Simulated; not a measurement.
# The vacancy V_F in LiNbF6 (R-3) at charge −1

How does the lattice of LiNbF6 (R-3) respond to V_F at charge −1, and which states lie at the filling edge? The model is a cell of 64 host atoms with 1 F taken out.

Method: plane-wave PAW DFT, PBEsol; relaxation and single points of a defect supercell at fixed charge in a uniform background.

**1. The structure**

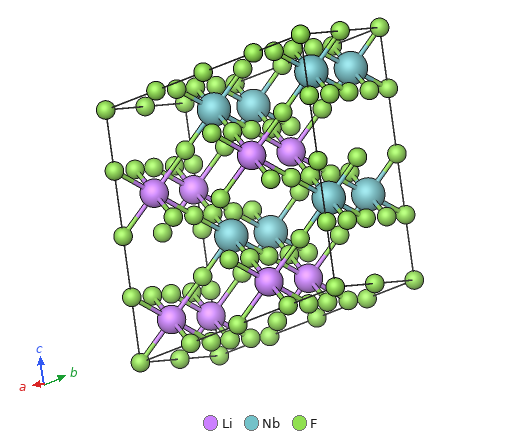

The cell as given, slightly off an axis (lithium purple, niobium teal, fluorine green). Bonds to atoms that aren't drawn are left out. Some periodic images of atoms are drawn too.

The cell holds 63 atoms: 8 Li, 8 Nb and 47 F. Its edges and angles: a = 11.121 Å, b = 11.121 Å, c = 11.121 Å, α = 60.0°, β = 60.0°, γ = 60.0°. It derives from LiNbF6 (space group R-3). Nearest the centre at fractional (0.379, 0.620, 0.622): Nb57 at 1.90 Å, Li25 at 2.03 Å, F54 at 2.69 Å, F47 at 2.69 Å, F21 at 2.69 Å, F12 at 2.69 Å, F31 at 2.87 Å, F30 at 2.87 Å. The cell carries charge −1.

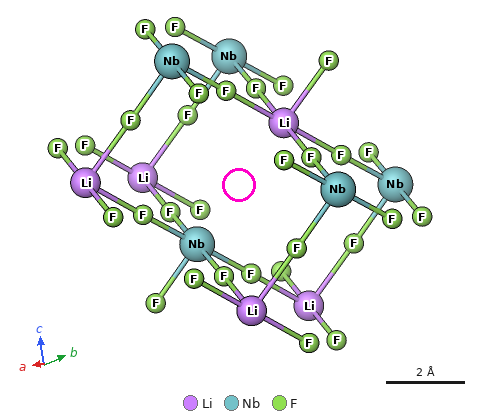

The atoms within 5 Å of the centre. A ring marks the centre wherever it is empty.

As a file:

```xyz
63
Lattice="5.5583 3.2091 9.0824 -5.5583 3.2091 9.0824 0.0000 -6.4182 9.0824" Properties=species:S:1:pos:R:3 pbc="T T T"
Li    0.0000    0.0000    6.8118
Nb    0.0000    0.0000    0.0000
F    -1.4406   -0.8177    7.9843
F     0.0121    1.6565    7.9843
F     1.4285   -0.8388    7.9843
F     1.4406    0.8177    5.6393
F    -0.0121   -1.6565    5.6393
F    -1.4285    0.8388    5.6393
Li    0.0000   -3.2091   11.3530
Nb    0.0000   -3.2091    4.5412
F    -1.4406   -4.0268   12.5255
F     0.0121   -1.5526   12.5255
F     1.4285   -4.0478   12.5255
F     1.4406   -2.3914   10.1805
F    -0.0121   -4.8656   10.1805
F    -1.4285   -2.3703   10.1805
Li   -2.7791    1.6045   11.3530
Nb   -2.7791    1.6045    4.5412
F    -4.2198    0.7868   12.5255
F    -2.7670    3.2610   12.5255
F    -1.3507    0.7658   12.5255
F    -1.3385    2.4223   10.1805
F    -2.7913   -0.0519   10.1805
F    -4.2076    2.4433   10.1805
Li   -2.7791   -1.6045   15.8942
Nb   -2.7791   -1.6045    9.0824
F    -4.2198   -2.4223   17.0667
F    -2.7670    0.0519   17.0667
F    -1.3507   -2.4433   17.0667
F    -2.7913   -3.2610   14.7217
F    -4.2076   -0.7658   14.7217
Li    2.7791    1.6045   11.3530
Nb    2.7791    1.6045    4.5412
F     1.3385    0.7868   12.5255
F     2.7913    3.2610   12.5255
F     4.2076    0.7658   12.5255
F     4.2198    2.4223   10.1805
F     2.7670   -0.0519   10.1805
F     1.3507    2.4433   10.1805
Li    2.7791   -1.6045   15.8942
Nb    2.7791   -1.6045    9.0824
F     1.3385   -2.4223   17.0667
F     2.7913    0.0519   17.0667
F     4.2076   -2.4433   17.0667
F     4.2198   -0.7868   14.7217
F     2.7670   -3.2610   14.7217
F     1.3507   -0.7658   14.7217
Li    0.0000    3.2091   15.8942
Nb    0.0000    3.2091    9.0824
F    -1.4406    2.3914   17.0667
F     0.0121    4.8656   17.0667
F     1.4285    2.3703   17.0667
F     1.4406    4.0268   14.7217
F    -0.0121    1.5526   14.7217
F    -1.4285    4.0478   14.7217
Li    0.0000    0.0000   20.4355
Nb    0.0000    0.0000   13.6236
F    -1.4406   -0.8177   21.6080
F     0.0121    1.6565   21.6080
F     1.4285   -0.8388   21.6080
F     1.4406    0.8177   19.2629
F    -0.0121   -1.6565   19.2629
F    -1.4285    0.8388   19.2629
```

The host's dielectric constants go in as inputs: 2.11 for the electrons alone, 6.37 with the ions, from a response run on this crystal (DFPT, PBEsol) at that run's own cell.

The cell's shortest repeat is 11.1 Å.

The run is spin-polarised, with the moment locked to 2 μB.

**2. Geometry, PBEsol**

Each atom starts 0.05 Å or so off its site in a random direction. Forces are taken at one point at (¼, ¼, ¼). The cell holds 1 electron more than the neutral one, with a uniform background that keeps it neutral on the whole. The moment is locked at 2 μB to get this spin state; other moments, where tried, are runs of their own.

The input, qm1_M2.relax/input.yaml:

```yaml
crystal:
  lattice:
    - [2.77914158, 1.60453816, 4.54121163]
    - [-2.77914158, 1.60453816, 4.54121163]
    - [0.0, -3.20907626, 4.54121165]
  atoms:
    - { symbol: Li, position: [0.5, 0.5, 0.5] }
    - { symbol: Nb, position: [0.0, 0.0, 0.0] }
    - { symbol: F, position: [0.2419393, 0.76031231, 0.7559414] }
    - { symbol: F, position: [0.76031231, 0.7559414, 0.2419393] }
    - { symbol: F, position: [0.7559414, 0.2419393, 0.76031231] }
    - { symbol: F, position: [0.7580607, 0.23968769, 0.2440586] }
    - { symbol: F, position: [0.23968769, 0.2440586, 0.7580607] }
    - { symbol: F, position: [0.2440586, 0.7580607, 0.23968769] }
  supercell: [2, 2, 2]
  defects: [{ vacancy: 29 }]
total_charge: -1
basis:
  ecutwfc: 420
  xc_grid: 2
hamiltonian:
  xc: pbesol
kpoints:
  mp_grid: { grid: [1, 1, 1], shift: [0.25, 0.25, 0.25] }
magnetization:
  spin_polarized: true
  initial_magnetization: 2
  spin_locking: { lock_magnetization: hard }
scf:
  occupations: { method: fixed }
  max_iter: 80
output:
  forces: true
  charged_corrections: { epsilon: 2.11, static_epsilon: 6.37 }
relax:
  f_tol: 0.02
  max_steps: 80
  random_displacement: { amplitude: 0.05, seed: 7294 }
checkpoint:
  write: "../qm1_M2.relax.run"
  compress: false
  write_wavefunctions: true
  write_every: 100000
```

The run is started by

```bash
$ dft run input.yaml --threads 4 --pin off --max-ram 7536MiB --backend cpu --events-out ev --progress --plain --runs-dir out
```

Numbers of over 12 decimals in the logs are rounded to 6 here.

The program printed:

```text
[... repeated set-up lines and file paths are left out, and long positions are rounded to six places ...]
Engine: dft, aarch64-unknown-linux-gnu
Pseudopotentials: kind: paw
Pseudopotential: Li, paw, valence charge 3, recommended cutoff 420 eV (normal), Li.paw
Pseudopotential: Nb, paw, valence charge 13, recommended cutoff 420 eV (normal), Nb.paw
Pseudopotential: F, paw, valence charge 7, recommended cutoff 420 eV (normal), F.paw
Functional definition: PBEsol
  exchange = pbesol_x
  correlation = pbesol_c
Crystal: 63 atoms, lattice volume = 972.017 Å³
Basis set: ecut = 420 eV, 18907 PW (Γ), exchange–correlation on 150×150×150 points (8 copies of the dense FFT grid, shifted against one another)
Bands: 293, of which v1, the nominal top of the filled ones, is band 229 counted from 1 (228 counted from 0)
Symmetry: 1 space group operations
k-points: 1
Non-local potential: Li, projectors of the file, l = 0: 3, l = 1: 2, l = 2: 1
Non-local potential: Nb, projectors of the file, l = 0: 3, l = 1: 2, l = 2: 2, l = 3: 1
Non-local potential: F, projectors of the file, l = 0: 2, l = 1: 2, l = 2: 1
PAW form: soft (Blöchl's): semilocal exchange-correlation on the pseudo side does not see the compensation charge
PAW frozen core: Nb, regenerated for the run's functional, and the local potential with it (the file was generated under x = pbe(κ = 0.804, μ = 0.219515), c = pbe(β = 0.066725))
PAW frozen core: F, regenerated for the run's functional, and the local potential with it (the file was generated under x = pbe(κ = 0.804, μ = 0.219515), c = pbe(β = 0.066725))
PAW one-centre angular grid: Li, 110 points (default); XC on 64 Gauss nodes
PAW one-centre angular grid: Nb, 590 points (default); XC on 64 Gauss nodes
PAW one-centre angular grid: F, 110 points (default); XC on 64 Gauss nodes
Initial density: superposition of atomic densities (chi_scale 0.1, normalization cell, long waves kept (reshape's long-wave potential 0.22 eV rms))
Starting moments: Σ|m| = 2 μB on 63 of 63 sites
Initial wavefunctions: pseudopotential atomic-orbital guess
Functional: x = pbesol(κ = 0.804, μ = 0.123457), c = pbesol(β = 0.046)
SCF iter   1: F=—  HF=-75273.399229 eV  |F-HF|=—  |Δ(HF+E_count)|=         —  Δρ=3.54e-2 (↑3.54e-2 ↓2.73e-2)  dr2=4.09e1  dr2_m=1.04e0  M=2.000 μB ∫|m|=2.182 μB  β_m=0.30  ethr=3.10e-3  ⟨swp⟩=5.0  Hψ=1734  notcnv=0  defer=108
preconditioner: auto → Resta (q_TF=auto, 2.407 Å⁻¹)  ε∞=3.6  [insulator: Δε(μ)=0.459 eV  Ē_g=14.394 eV  n_scr=258 (ndim 8)  ℏωp=23.2 eV  f_vac=0.209  ε∞_Penn≈3.6]
spin=Collinear: Resta preconditioning applied to the charge; magnetization (m = ρ↑ − ρ↓) channel mixes plain (no charge-response kernel on spin).
SCF iter   2: F=—  HF=-75268.149277 eV  |F-HF|=—  |Δ(HF+E_count)|=    5.25e0  Δρ=2.21e-2 (↑2.21e-2 ↓1.54e-2)  dr2=1.61e1  dr2_m=5.95e-1  M=2.000 μB ∫|m|=2.122 μB  β_m=0.32  ethr=3.10e-3  ⟨swp⟩=2.0  Hψ=1087  notcnv=0  defer=99
SCF iter   3: F=—  HF=-75268.169088 eV  |F-HF|=—  |Δ(HF+E_count)|=   1.98e-2  Δρ=2.00e-2 (↑2.00e-2 ↓1.09e-2)  dr2=1.23e1  dr2_m=7.23e-1  M=2.000 μB ∫|m|=2.146 μB  β_m=0.32  ethr=3.10e-3  ⟨swp⟩=3.5  Hψ=1031  notcnv=0  defer=111
SCF iter   4: F=—  HF=-75267.492462 eV  |F-HF|=—  |Δ(HF+E_count)|=   6.77e-1  Δρ=2.28e-2 (↑2.28e-2 ↓6.18e-3)  dr2=1.78e1  dr2_m=1.07e0  M=2.000 μB ∫|m|=2.204 μB  β_m=0.36  ethr=2.68e-3  ⟨swp⟩=2.0  Hψ=1429  notcnv=0  defer=120
SCF iter   5: F=—  HF=-75267.386555 eV  |F-HF|=—  |Δ(HF+E_count)|=   1.06e-1  Δρ=1.40e-2 (↑1.40e-2 ↓4.94e-3)  dr2=6.58e0  dr2_m=4.04e-1  M=2.000 μB ∫|m|=2.167 μB  β_m=0.36  ethr=2.68e-3  ⟨swp⟩=1.5  Hψ=552  notcnv=0  defer=119
SCF iter   6: F=—  HF=-75267.463059 eV  |F-HF|=—  |Δ(HF+E_count)|=   7.65e-2  Δρ=1.80e-2 (↑1.80e-2 ↓2.86e-3)  dr2=9.72e0  dr2_m=6.94e-1  M=2.000 μB ∫|m|=2.286 μB  β_m=0.58  ethr=1.44e-3  ⟨swp⟩=2.0  Hψ=573  notcnv=0  defer=105
SCF iter   7: F=—  HF=-75267.840738 eV  |F-HF|=—  |Δ(HF+E_count)|=   3.78e-1  Δρ=2.42e-2 (↑2.42e-2 ↓3.39e-3)  dr2=2.01e1  dr2_m=1.26e0  M=2.000 μB ∫|m|=2.378 μB  β_m=0.42  ethr=1.44e-3  ⟨swp⟩=2.5  Hψ=690  notcnv=0  defer=104
SCF iter   8: F=—  HF=-75267.483428 eV  |F-HF|=—  |Δ(HF+E_count)|=   3.57e-1  Δρ=1.33e-2 (↑1.33e-2 ↓1.80e-3)  dr2=5.84e0  dr2_m=3.85e-1  M=2.000 μB ∫|m|=2.238 μB  β_m=0.38  ethr=1.44e-3  ⟨swp⟩=1.0  Hψ=550  notcnv=0  defer=109
SCF iter   9: F=—  HF=-75267.399963 eV  |F-HF|=—  |Δ(HF+E_count)|=   8.35e-2  Δρ=1.20e-2 (↑1.20e-2 ↓9.04e-4)  dr2=4.93e0  dr2_m=3.20e-1  M=2.000 μB ∫|m|=2.235 μB  β_m=0.58  ethr=1.28e-3  ⟨swp⟩=1.0  Hψ=549  notcnv=0  defer=102
SCF iter  10: F=—  HF=-75267.346419 eV  |F-HF|=—  |Δ(HF+E_count)|=   5.35e-2  Δρ=1.12e-2 (↑1.12e-2 ↓7.45e-4)  dr2=2.66e0  dr2_m=2.80e-1  M=2.000 μB ∫|m|=2.217 μB  β_m=0.64  ethr=1.08e-3  ⟨swp⟩=1.5  Hψ=492  notcnv=0  defer=95
SCF iter  11: F=—  HF=-75267.330152 eV  |F-HF|=—  |Δ(HF+E_count)|=   1.63e-2  Δρ=9.70e-3 (↑9.70e-3 ↓1.06e-3)  dr2=3.35e0  dr2_m=2.03e-1  M=2.000 μB ∫|m|=2.214 μB  β_m=0.59  ethr=5.82e-4  ⟨swp⟩=1.5  Hψ=492  notcnv=0  defer=116
SCF iter  12: F=—  HF=-75267.307589 eV  |F-HF|=—  |Δ(HF+E_count)|=   2.26e-2  Δρ=1.07e-2 (↑1.07e-2 ↓9.50e-4)  dr2=2.68e0  dr2_m=2.54e-1  M=2.000 μB ∫|m|=2.207 μB  β_m=0.16  ethr=5.82e-4  ⟨swp⟩=1.5  Hψ=561  notcnv=0  defer=106
SCF iter  13: F=—  HF=-75267.313568 eV  |F-HF|=—  |Δ(HF+E_count)|=   5.98e-3  Δρ=1.24e-2 (↑1.24e-2 ↓8.38e-4)  dr2=3.68e0  dr2_m=3.39e-1  M=2.000 μB ∫|m|=2.220 μB  β_m=0.28  ethr=5.82e-4  ⟨swp⟩=1.0  Hψ=553  notcnv=0  defer=95
SCF iter  14: F=—  HF=-75267.315354 eV  |F-HF|=—  |Δ(HF+E_count)|=   1.79e-3  Δρ=1.32e-2 (↑1.32e-2 ↓8.11e-4)  dr2=4.21e0  dr2_m=3.82e-1  M=2.000 μB ∫|m|=2.239 μB  β_m=0.23  ethr=5.82e-4  ⟨swp⟩=1.5  Hψ=804  notcnv=0  defer=104
SCF iter  15: F=—  HF=-75267.307847 eV  |F-HF|=—  |Δ(HF+E_count)|=   7.51e-3  Δρ=9.47e-3 (↑9.47e-3 ↓6.84e-4)  dr2=3.03e0  dr2_m=1.95e-1  M=2.000 μB ∫|m|=2.227 μB  β_m=0.21  ethr=5.82e-4  ⟨swp⟩=1.0  Hψ=496  notcnv=0  defer=105
SCF iter  16: F=—  HF=-75267.293990 eV  |F-HF|=—  |Δ(HF+E_count)|=   1.39e-2  Δρ=8.47e-3 (↑8.47e-3 ↓5.14e-4)  dr2=2.31e0  dr2_m=1.57e-1  M=2.000 μB ∫|m|=2.219 μB  β_m=0.36  ethr=5.82e-4  ⟨swp⟩=1.5  Hψ=579  notcnv=0  defer=88
SCF iter  17: F=—  HF=-75267.246082 eV  |F-HF|=—  |Δ(HF+E_count)|=   4.79e-2  Δρ=9.01e-3 (↑9.01e-3 ↓3.13e-4)  dr2=1.85e0  dr2_m=1.78e-1  M=2.000 μB ∫|m|=2.179 μB  β_m=0.26  ethr=5.04e-4  ⟨swp⟩=1.0  Hψ=500  notcnv=0  defer=94
SCF iter  18: F=—  HF=-75267.246125 eV  |F-HF|=—  |Δ(HF+E_count)|=   4.25e-5  Δρ=4.54e-3 (↑4.54e-3 ↓3.22e-4)  dr2=6.58e-1  dr2_m=4.45e-2  M=2.000 μB ∫|m|=2.152 μB  β_m=0.12  ethr=4.04e-4  ⟨swp⟩=1.0  Hψ=557  notcnv=0  defer=90
[...]
SCF iter  19: F=—  HF=-75268.973218 eV  |F-HF|=—  |Δ(HF+E_count)|=   5.31e-9  Δρ=4.70e-6 (↑4.70e-6 ↓2.40e-6)  dr2=3.27e-7  dr2_m=4.05e-8  M=2.000 μB ∫|m|=2.108 μB  β_m=0.15  ethr=1.27e-10  ⟨swp⟩=1.0  Hψ=506  notcnv=0  defer=80
iter 20 did not close the SCF: its close was put off for a magnetic moment that had not settled (scf_convergence_deferred on its scf_iter line)
SCF iter  20: F=-75268.973218 eV  HF=-75268.973218 eV  |F-HF|=1.33e-8  |Δ(HF+E_count)|=   5.97e-9  Δρ=3.34e-6 (↑3.34e-6 ↓2.07e-6)  dr2=8.06e-8  dr2_m=2.04e-8  M=2.000 μB ∫|m|=2.108 μB  β_m=0.42  ethr=2.18e-11  ⟨swp⟩=2.0  Hψ=1442  notcnv=0
SCF iter  21: F=—  HF=-75268.973218 eV  |F-HF|=—  |Δ(HF+E_count)|=   4.00e-8  Δρ=3.35e-6 (↑3.35e-6 ↓1.15e-6)  dr2=2.06e-7  dr2_m=2.28e-8  M=2.000 μB ∫|m|=2.108 μB  β_m=0.38  ethr=1.76e-11  ⟨swp⟩=2.0  Hψ=794  notcnv=0  defer=80
SCF iter  22: F=—  HF=-75268.973218 eV  |F-HF|=—  |Δ(HF+E_count)|=   7.76e-9  Δρ=4.55e-6 (↑4.55e-6 ↓8.49e-7)  dr2=4.72e-7  dr2_m=4.51e-8  M=2.000 μB ∫|m|=2.108 μB  β_m=0.32  ethr=1.76e-11  ⟨swp⟩=2.0  Hψ=716  notcnv=0  defer=80
SCF iter  23: F=—  HF=-75268.973218 eV  |F-HF|=—  |Δ(HF+E_count)|=   1.04e-8  Δρ=5.04e-6 (↑5.04e-6 ↓5.01e-7)  dr2=6.33e-7  dr2_m=5.51e-8  M=2.000 μB ∫|m|=2.108 μB  β_m=0.20  ethr=1.76e-11  ⟨swp⟩=2.0  Hψ=589  notcnv=0  defer=80
SCF iter  24: F=—  HF=-75268.973218 eV  |F-HF|=—  |Δ(HF+E_count)|=  5.82e-11  Δρ=5.55e-6 (↑5.55e-6 ↓2.88e-7)  dr2=7.60e-7  dr2_m=6.79e-8  M=2.000 μB ∫|m|=2.108 μB  β_m=0.13  ethr=1.76e-11  ⟨swp⟩=2.0  Hψ=522  notcnv=0  defer=80
SCF iter  25: F=—  HF=-75268.973218 eV  |F-HF|=—  |Δ(HF+E_count)|=   8.02e-9  Δρ=2.22e-6 (↑2.22e-6 ↓2.72e-7)  dr2=1.15e-7  dr2_m=1.09e-8  M=2.000 μB ∫|m|=2.108 μB  β_m=0.18  ethr=1.76e-11  ⟨swp⟩=1.0  Hψ=506  notcnv=0  defer=80
iter 26 did not close the SCF: its close was put off for a magnetic moment that had not settled (scf_convergence_deferred on its scf_iter line)
SCF iter  26: F=-75268.973218 eV  HF=-75268.973218 eV  |F-HF|=3.78e-9  |Δ(HF+E_count)|=  8.59e-10  Δρ=7.40e-7 (↑7.40e-7 ↓2.68e-7)  dr2=7.16e-9  dr2_m=1.17e-9  M=2.000 μB ∫|m|=2.108 μB  β_m=0.22  ethr=1.76e-11  ⟨swp⟩=2.0  Hψ=966  notcnv=0
iter 27 did not close the SCF: its close was put off for a magnetic moment that had not settled (scf_convergence_deferred on its scf_iter line)
SCF iter  27: F=-75268.973218 eV  HF=-75268.973218 eV  |F-HF|=6.52e-9  |Δ(HF+E_count)|=  4.37e-10  Δρ=7.62e-7 (↑7.62e-7 ↓2.36e-7)  dr2=9.45e-9  dr2_m=1.26e-9  M=2.000 μB ∫|m|=2.108 μB  β_m=0.22  ethr=1.56e-12  ⟨swp⟩=1.0  Hψ=1100  notcnv=0
SCF iter  28: F=-75268.973218 eV  HF=-75268.973218 eV  |F-HF|=2.88e-9  |Δ(HF+E_count)|=  1.60e-10  Δρ=5.21e-7 (↑5.21e-7 ↓2.19e-7)  dr2=4.47e-9  dr2_m=5.55e-10  M=2.000 μB ∫|m|=2.108 μB  ethr=1.56e-12  ⟨swp⟩=1.0  Hψ=1100  notcnv=0
SCF 11 converged in 28 iterations: F = -75268.973218 eV  dr2 = 4.47e-9
relax step  11: F+E_penalty+E_count = -75268.97321838 eV  Δ(F+E_penalty+E_count) = -7.498e-4 eV  max|allowed force component| = 1.324e-2 eV/Å  Δτ_max = 0.0228 Å  (28 SCF iters, accepted)
NSCF: frozen V_eff on 1 k-points
the band table was solved once a step of the walk had ended and its energy, with any forces and stress, was formed, with the checks that follow a solve (2314 applications of the Hamiltonian). They found nothing against the state; [...]
SCF converged after 28 iterations
Stability checked in part: among states of this total moment the steps that led to this state did not find it unstable. No probe was made; neither looks for a lower state of another moment (fixed_total_moment; see scf.lower_state_search)
Magnetization: 2.0000 μB (230.0000 up, 228.0000 down)
Absolute magnetization: 2.1185 μB (∫|ρ↑−ρ↓|, with the PAW one-centre terms)
Spin contamination: 0.0028 ħ² per cell (⟨S²⟩ above its minimum at these occupations)
Per-site moments (μB) at R_I (Å): [(4.889745166867918e-6, 0.832002), (0.078980, 0.786682), (0.0015739, 0.786762), [... 60 left out ...]
Free energy (F): -75268.973218 eV
Harris-Foulkes:  -75268.973218 eV  (|F-HF|=2.88e-9)
Internal energy: -75268.973218 eV  (E = F + TS)
E sigma→0 (E₀):  -75268.973218 eV
Fermi energy:    4.379050 (↑ 4.379050, ↓ -0.933596) eV
--- Per-component energies (eV) ---
  E_band       = -5657.302318
  E_kinetic    = 12987.641262
  E_local      = -48344.979709  (includes V_loc(G=0)·N_el)
  E_nonlocal   = 4127.748400
  E_hartree    = 18081.185281
  E_xc         = -5161.579796
  E_vxc        = -6554.081069  (∫ρ·V_xc dr)
  E_paw        = -33383.970253  (= ΣΔE_a)
  E_vpaw       = -4036.098002  (= ΣTr[D̂ρ^β])
  E_aug_tail   = 0.096191  (compensation charges beyond the density's cutoff)
  E_ewald      = -23578.619069
  E_core_change = 3.504475  (= ΣΔE_core)
  E_smearing   = -0.000000  (= −TS)
  E_closure    = -0.000000  (closes the sum)
  E_deformation_potential = -9.582379  (in the stress; not in F)
  Σ components = -75268.973218   (vs F -75268.973218, Δ=0.00e0)
--- Forces (eV/Å), atoms counted from 1 ---
  atom   1  Li    -0.00026657     0.00064756     0.00025321
  atom   2  Nb     0.00102673     0.00013914    -0.00494841
  [... 9 atoms left out ...]
  atom  12  F     -0.00933730     0.00490492    -0.00985031
  [... 8 atoms left out ...]
  atom  21  F      0.00287301    -0.01237878    -0.00621884
  [... 3 atoms left out ...]
  atom  25  Li     0.00131166     0.00117236    -0.00348362
  [... 2 atoms left out ...]
  atom  28  F     -0.00151921    -0.00003976     0.00435694
  atom  29  F      0.00320112     0.00010222     0.00352722
  atom  30  F      0.00157206     0.00096837    -0.00327659
  atom  31  F     -0.00001701     0.00020820    -0.00159662
  [... 15 atoms left out ...]
  atom  47  F     -0.00579045     0.00683697     0.00319581
  [... 6 atoms left out ...]
  atom  54  F      0.00559999    -0.00047897     0.00464377
  [... 2 atoms left out ...]
  atom  57  Nb     0.00973080     0.00288132     0.01323778
  [... 6 atoms left out ...]
  max |Σ_I F_I| component: 2.00e-5 eV/Å
--- Charged-cell corrections in eV (Makov–Payne, q = -1.000 e, ε = 6.370) ---
  F (periodic)     = -75268.973218  (uncorrected; the corrections below are reported, never added to it)
  E_corr1          = +0.329557  (monopole, q²α_M/2εL)
  F Makov-Payne    = -75268.643661  (F + E_corr1; no measured alignment; for a localised charge, not one spread in a band: unchecked)
  no potential alignment in this run, which stands beside a crystal: run the host's input off dft write-host-input, and read the two finished runs by dft place-levels (neither reads a slab, a wire or a sheet, whose cell leaves a vacuum)
--- Band table (eV) ---
  k-point 0 ↑: bands = ["-54.5065", "-54.4284", "-54.4166", "-54.4156", [... 285 left out ...] "12.3344", "12.3505", "12.4356", "12.5747"]
  k-point 0 ↓: bands = ["-54.4519", "-54.3501", "-54.3330", "-54.3306", [... 285 left out ...] "12.3411", "12.4126", "12.4695", "12.5857"]
--- Relaxed structure (11 steps of the walk, 11 accepted, 0 SCFs on fresh bases) ---
  F+E_penalty+E_count = -75268.97321838 eV   max|allowed force component| = 1.324e-2 eV/Å
  atoms:
    - { symbol: Li, position: [0.250900, 0.249501, 0.250313] }
    - { symbol: Nb, position: [-0.006730, 0.004890, 0.005128] }
    [... 9 atoms left out ...]
    - { symbol: F, position: [0.379366, 0.377931, 0.613521] }
    [... 8 atoms left out ...]
    - { symbol: F, position: [0.373971, 0.614545, 0.384212] }
    [... 3 atoms left out ...]
    - { symbol: Li, position: [0.241526, 0.766230, 0.765612] }
    [... 2 atoms left out ...]
    - { symbol: F, position: [0.388862, 0.867828, 0.614247] }
    - { symbol: F, position: [0.384762, 0.615432, 0.871407] }
    - { symbol: F, position: [0.122895, 0.628487, 0.877944] }
    - { symbol: F, position: [0.127211, 0.875167, 0.625198] }
    [... 15 atoms left out ...]
    - { symbol: F, position: [0.604551, 0.374338, 0.632962] }
    [... 6 atoms left out ...]
    - { symbol: F, position: [0.599784, 0.637011, 0.376496] }
    [... 2 atoms left out ...]
    - { symbol: Nb, position: [0.520644, 0.478000, 0.477335] }
    [... 6 atoms left out ...]
```

It took 13 min on 4 threads of Arm Neoverse V1, shared host; peak memory 3.1 GiB; 52 min of CPU time.

(Continued in part 2 of 2.)

[Logs are printed without paths, hosts, clocks, repeated set-up lines and the standing remarks that a program may print on its own settings, such as how far it seeks lower states.]

[Hosts, paths, dates, database ids (printed as entryN), source tags and the programs' standing remarks are cut or masked in the printed files.]

[A defect's name tells the site on which it was built; relaxed atoms can leave that site.]

[For some hosts the program warned that the k-mesh of the response run may be too coarse for force constants and the static dielectric constant; such warnings are not shown here.]
